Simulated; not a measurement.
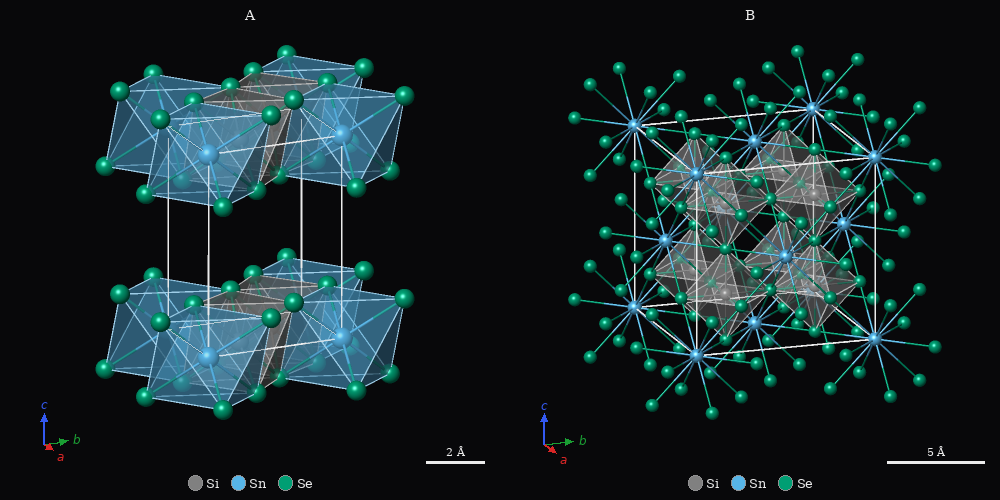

Two structures of Si₂SnSe₆, each relaxed to rest (conventional cells in solid outline, small ones repeated, not to one scale). Method: DFT PBE, scalar-relativistic, plane waves, PAW, without spin polarisation.

Which structures are these?

A: 9 atoms a cell on a primitive hexagonal lattice, P-31m. B: 36 atoms a cell on a face-centred cubic lattice, Fm-3m.

Which is the more stable form at this level of theory?

A is lower, by 525 meV/atom at this level of theory (energies at zero smearing). Volumes: A 27.0, B 25.9 Å³/atom.

One or both may be structure types tried for this composition rather than known phases.

Time and hardware: of two timed runs behind this, the shorter took 31 s of wall time and the longer 3 min, on 1 to 2 threads of AMD EPYC 9R45 (Zen 5) or Arm Neoverse V2. Shared hosts; development build.
